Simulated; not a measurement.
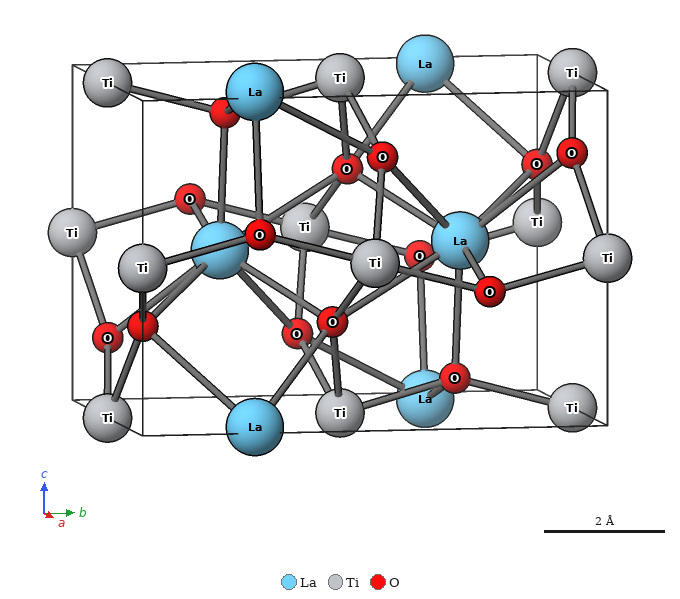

Figure 1. The starting structure (ball-and-stick view of the cell of the calculation, seen slightly off an axis).

## Geometry relaxation, with input and output: LaTiO$_{3}$ (part 1 of 3)

The run: geometry relaxation of LaTiO$_{3}$ (Pnma, 20 atoms in the cell). Method and program: DFT PBE+U, scalar-relativistic, plane waves, PAW, Ueff = 3 eV on Ti d, spin-polarised.

The structure derives from an entry of the Crystallography Open Database. Figures and captions count atoms from 1; the log counts them from 0 in places.

The input
```yaml
crystal:
  lattice:
    - [5.7794582791, 0.0, 0.0]
    - [0.0, 7.9486410727, 0.0]
    - [0.0, 0.0, 5.6418528336]
  atoms:
    - { symbol: La, position: [0.9436445787, 0.25, 0.0128230574] }
    - { symbol: La, position: [0.0563554213, 0.75, 0.9871769426] }
    - { symbol: La, position: [0.5563554213, 0.75, 0.5128230574] }
    - { symbol: La, position: [0.4436445787, 0.25, 0.4871769426] }
    - { symbol: Ti, position: [0.0, 0.0, 0.5], spin: 0.74 }
    - { symbol: Ti, position: [0.0, 0.5, 0.5], spin: -0.74 }
    - { symbol: Ti, position: [0.5, 0.0, 0.0], spin: 0.74 }
    - { symbol: Ti, position: [0.5, 0.5, 0.0], spin: -0.74 }
    - { symbol: O, position: [0.6988368194, 0.0461013663, 0.2938998687] }
    - { symbol: O, position: [0.3011631806, 0.5461013663, 0.7061001313] }
    - { symbol: O, position: [0.8011631806, 0.9538986337, 0.7938998687] }
    - { symbol: O, position: [0.1988368194, 0.4538986337, 0.2061001313] }
    - { symbol: O, position: [0.3011631806, 0.9538986337, 0.7061001313] }
    - { symbol: O, position: [0.6988368194, 0.4538986337, 0.2938998687] }
    - { symbol: O, position: [0.1988368194, 0.0461013663, 0.2061001313] }
    - { symbol: O, position: [0.8011631806, 0.5461013663, 0.7938998687] }
    - { symbol: O, position: [0.5191255908, 0.25, 0.9056035817] }
    - { symbol: O, position: [0.4808744092, 0.75, 0.0943964183] }
    - { symbol: O, position: [0.9808744092, 0.75, 0.4056035817] }
    - { symbol: O, position: [0.0191255908, 0.25, 0.5943964183] }
basis:
  ecutwfc: 420
  ecutrho_ratio: 4
kpoints:
  mp_grid: { grid: [4, 2, 4] }
hamiltonian:
  xc: pbe
  hubbard: { sites: [{ species: Ti, l: d, u_eff: 3.0 }] }
scf:
  occupations: { method: gaussian, width: 0.05 }
  lower_state_search: "off"
output:
  forces: true
  stress: true
  eigenvalues: true
  populations: true
magnetization:
  spin_polarized: true
relax:
  f_tol: 0.01
  max_steps: 30
  cell: { stress_tol: 0.05 }
checkpoint:
  read: start.run
  write: ck
  compress: false
  write_wavefunctions: false
  write_every: 100000
```

Run on 8 threads of Intel Xeon @ 2.90GHz (Ice Lake), 64 GiB of memory available, shared host.

Run as:
```bash
dft run input.yaml --threads 8 --pin off --max-ram 22528MiB --backend cpu --events-out ev --progress --plain --runs-dir out
```

The program's output
```
Warning: checkpoint.read: spin seed differs: saved 70decbb0f29c…, current 58bb64a1fc56…; the loaded state replaces the seed-built initial guess (but the starting_ns of a DFT+U solve that opens without the state's occupation matrices), so the run may converge into the producing seed's basin, or, where the symmetry group that follows from this deck's starting moments and starting_ns does not hold the saved magnetisation, lose that magnetisation at its first build. Where atoms have moved since the state was saved, this difference can also decide whether moments are moved with them. A self-consistent run of this deck without the state starts from its starting moments and, under a DFT+U term, its starting_ns
La: projections on atomic orbitals take those of the free atom [Kr 4d10] 4f0 5s2 5p6 5d1 6s2, of charge +0.00 (hamiltonian.pseudopotentials.projection_atoms); the dataset's partial waves leave at most 1.9e-5 of an orbital's norm unspanned inside its sphere
Ti: projections on atomic orbitals take those of the free atom [Ne] 3s2 3p6 3d2 4s2, of charge +0.00 (hamiltonian.pseudopotentials.projection_atoms); the dataset's partial waves leave at most 4.1e-7 of an orbital's norm unspanned inside its sphere
O: projections on atomic orbitals take those of the free atom [He] 2s2 2p4, of charge +0.00 (hamiltonian.pseudopotentials.projection_atoms); the dataset's partial waves leave at most 1.9e-8 of an orbital's norm unspanned inside its sphere
Engine: dft, x86_64-unknown-linux-gnu
Pseudopotentials: kind: paw
Pseudopotential: La, paw, valence charge 11, recommended cutoff 420 eV (normal), La.paw
Pseudopotential: Ti, paw, valence charge 12, recommended cutoff 420 eV (normal), Ti.paw
Pseudopotential: O, paw, valence charge 6, recommended cutoff 420 eV (normal), O.paw
Functional definition: PBE
  parameter kappa = 0.804
  parameter beta = 0.06672455060314922
  exchange = pbe_x(kappa = kappa, mu = beta*pi^2/3)
  correlation = pbe_c(beta = beta)
Crystal: 20 atoms, lattice volume = 259.180 Å³
Basis set: ecut = 420 eV, 5067 PW (Γ), exchange–correlation on 80×108×80 points (8 copies of the dense FFT grid, shifted against one another)
Bands: 104, of which v1, the nominal top of the filled ones, is band 82 counted from 1 (81 counted from 0)
Symmetry: 4 space group operations
Space group: P21/c (ITA 14), of the structure as read, at distance tolerance 6.4e-5 Å
Magnetic group: BNS 62.446 (UNI 544), of the structure as read, at distance tolerance 6.4e-5 Å
k-points: 18 of 32
Non-local potential: La, projectors of the file, l = 0: 3, l = 1: 2, l = 2: 2, l = 3: 3
Non-local potential: Ti, projectors of the file, l = 0: 3, l = 1: 2, l = 2: 3, l = 3: 1
Non-local potential: O, projectors of the file, l = 0: 2, l = 1: 2, l = 2: 1
PAW form: soft (Blöchl's): semilocal exchange-correlation on the pseudo side does not see the compensation charge
PAW one-centre angular grid: La, 590 points (default); XC on 64 Gauss nodes
PAW one-centre angular grid: Ti, 590 points (default); XC on 64 Gauss nodes
PAW one-centre angular grid: O, 110 points (default); XC on 64 Gauss nodes
Initial density: read from a saved state, or passed on in memory by an earlier SCF of this step, an earlier step, the calling program or the single point that the run made first
Starting moments: Σ|m| = 2.96 μB on 4 of 20 sites; this step starts from the density that it was given
Initial wavefunctions: pseudopotential atomic-orbital guess
Functional: x = pbe(κ = 0.804, μ = 0.2195149727645171), c = pbe(β = 0.06672455060314922)
iter 1 solved again at ethr=1.36e-8 eV; its pass at ethr=3.10e-3 eV (dr2=2.23e-5 eV) is discarded
SCF iter   1: F=—  HF=-41834.177426 eV  |F-HF|=—  |Δ(HF+E_count)|=         —  Δρ=3.01e-6 (↑3.01e-6 ↓3.01e-6)  dr2=1.59e-8  dr2_m=6.81e-9  M=0.000 μB ∫|m|=4.060 μB  β_m=0.30  ethr=1.36e-8  ⟨swp⟩=7.0  Hψ=30183  notcnv=0
preconditioner: auto → Resta (q_TF=auto, 2.528 Å⁻¹)  ε∞=5.9  [insulator: Δε(μ)=1.661 eV  Ē_g=11.549 eV  σ=0.050 eV  W_gap=1.00  n_scr=66 (ndim 8)  ℏωp=25.7 eV  f_vac=0.000  D(μ)=0.00/eV (n_scr^D=0)  ε∞_Penn≈5.9]
spin=Collinear: Resta preconditioning applied to the charge; magnetization (m = ρ↑ − ρ↓) channel mixes plain (no charge-response kernel on spin).
SCF iter   2: F=-41834.177427 eV  HF=-41834.177427 eV  |F-HF|=3.45e-8  |Δ(HF+E_count)|=   1.15e-6  Δρ=2.29e-6 (↑2.28e-6 ↓2.29e-6)  dr2=9.19e-9  dr2_m=4.43e-9  M=0.000 μB ∫|m|=4.060 μB  ethr=9.71e-12  ⟨swp⟩=11.9  Hψ=17170  notcnv=0
SCF 1 converged in 2 iterations: F = -41834.177427 eV  dr2 = 9.19e-9
  greatest PAW one-centre occupation: 0.999 electrons in one spin orbital (limit 2), on the Ti atom at site 6 (counted from 0), in its partial waves of l = 0
relax step   1: F+E_penalty+E_count = -41834.17742734 eV  Δ(F+E_penalty+E_count) = +0.000e0 eV  max|allowed force component| = 2.976e-2 eV/Å  Δτ_max = 0.0000 Å  P = -0.033 GPa  Ω = 259.180 Å³  (2 SCF iters, dr2 threshold 1.00e-7 eV, accepted)
Crystal: 20 atoms, lattice volume = 259.162 Å³
Basis set: ecut = 420 eV, 5079 PW (Γ), exchange–correlation on 80×108×80 points (8 copies of the dense FFT grid, shifted against one another)
Initial density: handed on by an earlier stage of this run
Initial wavefunctions: those handed on with the density
iter 1 solved again at ethr=1.99e-6 eV; its pass at ethr=3.10e-3 eV (dr2=3.26e-3 eV) is discarded
SCF iter   1: F=—  HF=-41834.178270 eV  |F-HF|=—  |Δ(HF+E_count)|=         —  Δρ=5.42e-4 (↑5.42e-4 ↓5.42e-4)  dr2=3.19e-3  dr2_m=6.75e-5  M=0.000 μB ∫|m|=4.058 μB  β_m=0.30  ethr=1.99e-6  ⟨swp⟩=3.1  Hψ=20455  notcnv=0
spin=Collinear: Resta preconditioning applied to the charge; magnetization (m = ρ↑ − ρ↓) channel mixes plain (no charge-response kernel on spin).
SCF iter   2: F=—  HF=-41834.177985 eV  |F-HF|=—  |Δ(HF+E_count)|=   2.85e-4  Δρ=3.79e-4 (↑3.79e-4 ↓3.79e-4)  dr2=1.45e-3  dr2_m=5.19e-5  M=0.000 μB ∫|m|=4.058 μB  β_m=0.62  ethr=1.94e-6  ⟨swp⟩=1.0  Hψ=3744  notcnv=0
SCF iter   3: F=—  HF=-41834.178075 eV  |F-HF|=—  |Δ(HF+E_count)|=   9.01e-5  Δρ=2.26e-4 (↑2.26e-4 ↓2.25e-4)  dr2=3.46e-4  dr2_m=3.35e-5  M=0.000 μB ∫|m|=4.057 μB  β_m=0.66  ethr=8.82e-7  ⟨swp⟩=2.0  Hψ=5784  notcnv=0
SCF iter   4: F=—  HF=-41834.178300 eV  |F-HF|=—  |Δ(HF+E_count)|=   2.24e-4  Δρ=1.53e-4 (↑1.53e-4 ↓1.53e-4)  dr2=5.39e-5  dr2_m=2.66e-5  M=0.000 μB ∫|m|=4.056 μB  β_m=0.47  ethr=2.11e-7  ⟨swp⟩=2.1  Hψ=6628  notcnv=0
SCF iter   5: F=—  HF=-41834.178635 eV  |F-HF|=—  |Δ(HF+E_count)|=   3.35e-4  Δρ=1.18e-4 (↑1.18e-4 ↓1.18e-4)  dr2=3.03e-5  dr2_m=1.65e-5  M=0.000 μB ∫|m|=4.054 μB  β_m=0.43  ethr=3.29e-8  ⟨swp⟩=3.0  Hψ=7152  notcnv=0
SCF iter   6: F=—  HF=-41834.178971 eV  |F-HF|=—  |Δ(HF+E_count)|=   3.36e-4  Δρ=8.97e-5 (↑8.97e-5 ↓8.97e-5)  dr2=2.31e-5  dr2_m=8.31e-6  M=0.000 μB ∫|m|=4.053 μB  β_m=0.35  ethr=1.85e-8  ⟨swp⟩=3.6  Hψ=9608  notcnv=0
SCF iter   7: F=—  HF=-41834.179192 eV  |F-HF|=—  |Δ(HF+E_count)|=   2.21e-4  Δρ=5.47e-5 (↑5.47e-5 ↓5.47e-5)  dr2=6.90e-6  dr2_m=3.29e-6  M=0.000 μB ∫|m|=4.052 μB  β_m=0.72  ethr=1.41e-8  ⟨swp⟩=3.9  Hψ=9635  notcnv=0
SCF iter   8: F=—  HF=-41834.179345 eV  |F-HF|=—  |Δ(HF+E_count)|=   1.53e-4  Δρ=1.99e-5 (↑1.99e-5 ↓1.99e-5)  dr2=1.14e-6  dr2_m=3.98e-7  M=0.000 μB ∫|m|=4.050 μB  β_m=0.86  ethr=4.21e-9  ⟨swp⟩=4.1  Hψ=10036  notcnv=0
SCF iter   9: F=—  HF=-41834.179349 eV  |F-HF|=—  |Δ(HF+E_count)|=   4.20e-6  Δρ=9.87e-6 (↑9.86e-6 ↓9.87e-6)  dr2=3.49e-7  dr2_m=9.96e-8  M=0.000 μB ∫|m|=4.050 μB  β_m=0.93  ethr=6.93e-10  ⟨swp⟩=3.0  Hψ=7344  notcnv=0
SCF iter  10: F=—  HF=-41834.179350 eV  |F-HF|=—  |Δ(HF+E_count)|=   1.00e-6  Δρ=7.35e-6 (↑7.35e-6 ↓7.35e-6)  dr2=1.42e-7  dr2_m=6.32e-8  M=0.000 μB ∫|m|=4.050 μB  β_m=0.97  ethr=9.90e-11  ⟨swp⟩=11.3  Hψ=22614  notcnv=0
iter 11 did not close the SCF: its close was put off for a magnetic moment that had not settled (scf_convergence_deferred on its scf_iter line)
SCF iter  11: F=-41834.179351 eV  HF=-41834.179351 eV  |F-HF|=6.72e-8  |Δ(HF+E_count)|=   1.08e-6  Δρ=5.43e-6 (↑5.42e-6 ↓5.43e-6)  dr2=1.01e-7  dr2_m=3.04e-8  M=0.000 μB ∫|m|=4.050 μB  β_m=0.98  ethr=8.63e-11  ⟨swp⟩=7.1  Hψ=17901  notcnv=0
SCF iter  12: F=-41834.179352 eV  HF=-41834.179352 eV  |F-HF|=1.54e-8  |Δ(HF+E_count)|=   8.46e-7  Δρ=2.41e-6 (↑2.37e-6 ↓2.41e-6)  dr2=2.73e-8  dr2_m=4.44e-9  M=0.000 μB ∫|m|=4.050 μB  ethr=6.17e-11  ⟨swp⟩=2.2  Hψ=15438  notcnv=0
SCF 2 converged in 12 iterations: F = -41834.179352 eV  dr2 = 2.73e-8
[... from here on the iterations of each SCF are left out, up to the last one ...]
relax step   2: F+E_penalty+E_count = -41834.17935190 eV  Δ(F+E_penalty+E_count) = -1.925e-3 eV  max|allowed force component| = 3.113e-2 eV/Å  Δτ_max = 0.0104 Å  P = -0.053 GPa  Ω = 259.162 Å³  energy of the carried Pulay correction = +6.182e-5 eV  (12 SCF iters, dr2 threshold 1.62e-7 eV, accepted)
Crystal: 20 atoms, lattice volume = 258.960 Å³
Basis set: ecut = 420 eV, 5075 PW (Γ), exchange–correlation on 80×108×80 points (8 copies of the dense FFT grid, shifted against one another)
preconditioner: auto → Resta (q_TF=auto, 2.528 Å⁻¹)  ε∞=5.9  [insulator: Δε(μ)=1.656 eV  Ē_g=11.554 eV  σ=0.050 eV  W_gap=1.00  n_scr=66 (ndim 8)  ℏωp=25.7 eV  f_vac=0.000  D(μ)=0.00/eV (n_scr^D=0)  ε∞_Penn≈5.9]
spin=Collinear: Resta preconditioning applied to the charge; magnetization (m = ρ↑ − ρ↓) channel mixes plain (no charge-response kernel on spin).
SCF 3 converged in 13 iterations: F = -41834.182145 eV  dr2 = 2.64e-8
relax step   3: F+E_penalty+E_count = -41834.18214483 eV  Δ(F+E_penalty+E_count) = -2.793e-3 eV  max|allowed force component| = 2.588e-2 eV/Å  Δτ_max = 0.0063 Å  P = +0.085 GPa  Ω = 258.960 Å³  energy of the carried Pulay correction = +7.508e-4 eV  (13 SCF iters, dr2 threshold 1.48e-7 eV, accepted)
Crystal: 20 atoms, lattice volume = 259.161 Å³
Basis set: ecut = 420 eV, 5083 PW (Γ), exchange–correlation on 80×108×80 points (8 copies of the dense FFT grid, shifted against one another)
preconditioner: auto → Resta (q_TF=auto, 2.528 Å⁻¹)  ε∞=5.9  [insulator: Δε(μ)=1.660 eV  Ē_g=11.547 eV  σ=0.050 eV  W_gap=1.00  n_scr=66 (ndim 8)  ℏωp=25.7 eV  f_vac=0.000  D(μ)=0.00/eV (n_scr^D=0)  ε∞_Penn≈5.9]
spin=Collinear: Resta preconditioning applied to the charge; magnetization (m = ρ↑ − ρ↓) channel mixes plain (no charge-response kernel on spin).
SCF 4 converged in 11 iterations: F = -41834.182020 eV  dr2 = 1.46e-8
relax step   4: F+E_penalty+E_count = -41834.18201963 eV  Δ(F+E_penalty+E_count) = +1.252e-4 eV  max|allowed force component| = 1.773e-2 eV/Å  Δτ_max = 0.0040 Å  P = -0.052 GPa  Ω = 259.161 Å³  energy of the carried Pulay correction = +6.686e-5 eV  (11 SCF iters, dr2 threshold 8.34e-8 eV, accepted)
Crystal: 20 atoms, lattice volume = 259.039 Å³
preconditioner: auto → Resta (q_TF=auto, 2.528 Å⁻¹)  ε∞=5.9  [insulator: Δε(μ)=1.663 eV  Ē_g=11.549 eV  σ=0.050 eV  W_gap=1.00  n_scr=66 (ndim 8)  ℏωp=25.7 eV  f_vac=0.000  D(μ)=0.00/eV (n_scr^D=0)  ε∞_Penn≈5.9]
spin=Collinear: Resta preconditioning applied to the charge; magnetization (m = ρ↑ − ρ↓) channel mixes plain (no charge-response kernel on spin).
SCF 5 converged in 12 iterations: F = -41834.182637 eV  dr2 = 6.83e-9
relax step   5: F+E_penalty+E_count = -41834.18263698 eV  Δ(F+E_penalty+E_count) = -6.173e-4 eV  max|allowed force component| = 8.552e-3 eV/Å  Δτ_max = 0.0044 Å  P = +0.028 GPa  Ω = 259.039 Å³  energy of the carried Pulay correction = +4.826e-4 eV  (12 SCF iters, dr2 threshold 1.97e-8 eV, accepted)
Initial wavefunctions: pseudopotential atomic-orbital guess (no wavefunctions were taken with the density)
preconditioner: auto → Resta (q_TF=auto, 2.528 Å⁻¹)  ε∞=5.9  [insulator: Δε(μ)=1.667 eV  Ē_g=11.548 eV  σ=0.050 eV  W_gap=1.00  n_scr=66 (ndim 8)  ℏωp=25.7 eV  f_vac=0.000  D(μ)=0.00/eV (n_scr^D=0)  ε∞_Penn≈5.9]
spin=Collinear: Resta preconditioning applied to the charge; magnetization (m = ρ↑ − ρ↓) channel mixes plain (no charge-response kernel on spin).
SCF 6 converged in 5 iterations: F = -41834.182994 eV  dr2 = 1.21e-10
relax step   6: F+E_penalty+E_count = -41834.18299407 eV  Δ(F+E_penalty+E_count) = -3.571e-4 eV  max|allowed force component| = 8.589e-3 eV/Å  Δτ_max = 0.0000 Å  P = +0.027 GPa  Ω = 259.039 Å³  stress off target by 5.62e-2 GPa  SCF on the basis re-selected at this cell (its energy is not comparable with the rows above)  (5 SCF iters)
basis re-selected at this cell: Δ(F+E_penalty+E_count) = -3.571e-4 eV, ΔP = -0.001 GPa vs the last step (what re-selecting the basis moved, of the pressure what is left beyond the Pulay correction that the steps carried, after the strain that the cell walked since its last selection, with what the two solves' SCF thresholds leave and, on support functions, any second-order correction that the steps lacked; it is no measure of the basis error at this ecutwfc). This SCF's stress stands 5.62e-2 GPa from its target on what of the cell is left free (relax.cell.stress_tol is 5.00e-2 GPa) and its largest allowed force component is 8.59e-3 eV/Å (relax.f_tol is 1.00e-2 eV/Å): not within both, so this SCF does not close the relaxation
Crystal: 20 atoms, lattice volume = 259.105 Å³
preconditioner: auto → Resta (q_TF=auto, 2.528 Å⁻¹)  ε∞=5.9  [insulator: Δε(μ)=1.669 eV  Ē_g=11.546 eV  σ=0.050 eV  W_gap=1.00  n_scr=66 (ndim 8)  ℏωp=25.7 eV  f_vac=0.000  D(μ)=0.00/eV (n_scr^D=0)  ε∞_Penn≈5.9]
spin=Collinear: Resta preconditioning applied to the charge; magnetization (m = ρ↑ − ρ↓) channel mixes plain (no charge-response kernel on spin).
SCF 7 converged in 11 iterations: F = -41834.182868 eV  dr2 = 3.44e-9
relax step   7: F+E_penalty+E_count = -41834.18286778 eV  Δ(F+E_penalty+E_count) = +1.263e-4 eV  max|allowed force component| = 4.170e-3 eV/Å  Δτ_max = 0.0021 Å  P = -0.019 GPa  Ω = 259.105 Å³  energy of the carried Pulay correction = -2.282e-4 eV  (11 SCF iters, dr2 threshold 7.90e-9 eV, accepted)
iter 1 solved again at ethr=1.38e-8 eV; its pass at ethr=3.10e-3 eV (dr2=2.26e-5 eV) is discarded
SCF iter   1: F=—  HF=-41834.183002 eV  |F-HF|=—  |Δ(HF+E_count)|=         —  Δρ=1.48e-5 (↑1.48e-5 ↓1.48e-5)  dr2=7.87e-8  dr2_m=2.71e-9  M=0.000 μB ∫|m|=4.045 μB  β_m=0.30  ethr=1.38e-8  ⟨swp⟩=6.9  Hψ=29010  notcnv=0
preconditioner: auto → Resta (q_TF=auto, 2.528 Å⁻¹)  ε∞=5.9  [insulator: Δε(μ)=1.668 eV  Ē_g=11.546 eV  σ=0.050 eV  W_gap=1.00  n_scr=66 (ndim 8)  ℏωp=25.7 eV  f_vac=0.000  D(μ)=0.00/eV (n_scr^D=0)  ε∞_Penn≈5.9]
spin=Collinear: Resta preconditioning applied to the charge; magnetization (m = ρ↑ − ρ↓) channel mixes plain (no charge-response kernel on spin).
SCF iter   2: F=—  HF=-41834.182999 eV  |F-HF|=—  |Δ(HF+E_count)|=   2.46e-6  Δρ=1.05e-5 (↑1.05e-5 ↓1.05e-5)  dr2=3.97e-8  dr2_m=1.98e-9  M=0.000 μB ∫|m|=4.045 μB  β_m=0.65  ethr=4.80e-11  ⟨swp⟩=2.6  Hψ=6625  notcnv=0
SCF iter   3: F=—  HF=-41834.183008 eV  |F-HF|=—  |Δ(HF+E_count)|=   9.02e-6  Δρ=1.03e-6 (↑1.03e-6 ↓1.03e-6)  dr2=3.56e-9  dr2_m=1.03e-9  M=0.000 μB ∫|m|=4.045 μB  β_m=0.82  ethr=2.42e-11  ⟨swp⟩=2.0  Hψ=6624  notcnv=0
SCF iter   4: F=—  HF=-41834.183008 eV  |F-HF|=—  |Δ(HF+E_count)|=   4.42e-9  Δρ=8.93e-7 (↑8.93e-7 ↓8.92e-7)  dr2=2.11e-9  dr2_m=8.08e-10  M=0.000 μB ∫|m|=4.045 μB  β_m=0.91  ethr=2.17e-12  ⟨swp⟩=2.7  Hψ=6686  notcnv=0
SCF iter   5: F=—  HF=-41834.183008 eV  |F-HF|=—  |Δ(HF+E_count)|=   1.62e-8  Δρ=7.57e-7 (↑7.57e-7 ↓7.37e-7)  dr2=2.43e-9  dr2_m=5.00e-10  M=0.000 μB ∫|m|=4.045 μB  β_m=0.93  ethr=1.29e-12  ⟨swp⟩=3.0  Hψ=7484  notcnv=0
SCF iter   6: F=—  HF=-41834.183008 eV  |F-HF|=—  |Δ(HF+E_count)|=   1.21e-8  Δρ=2.97e-7 (↑2.97e-7 ↓2.80e-7)  dr2=1.71e-10  dr2_m=9.43e-11  M=0.000 μB ∫|m|=4.045 μB  β_m=0.87  ethr=1.00e-12  ⟨swp⟩=8.2  Hψ=21948  notcnv=0
SCF iter   7: F=-41834.183008 eV  HF=-41834.183008 eV  |F-HF|=7.28e-12  |Δ(HF+E_count)|=   1.15e-9  Δρ=1.29e-7 (↑1.26e-7 ↓1.29e-7)  dr2=6.19e-11  dr2_m=1.96e-11  M=0.000 μB ∫|m|=4.045 μB  ethr=1.00e-12  ⟨swp⟩=5.8  Hψ=15673  notcnv=0
SCF 8 converged in 7 iterations: F = -41834.183008 eV  dr2 = 6.19e-11
relax step   8: F+E_penalty+E_count = -41834.18300848 eV  Δ(F+E_penalty+E_count) = -1.407e-4 eV  max|allowed force component| = 4.089e-3 eV/Å  Δτ_max = 0.0000 Å  P = -0.018 GPa  Ω = 259.105 Å³  stress off target by 1.98e-2 GPa  SCF on the basis re-selected at this cell (its energy is not comparable with the rows above)  (7 SCF iters)
```

Run time: the PBE+U cell relaxation behind this (20 atoms in its input) took 1.7 min of wall time on 8 threads of Intel Xeon Platinum 8375C (Ice Lake). The machine was shared, so the time is rough. The program was a development build.
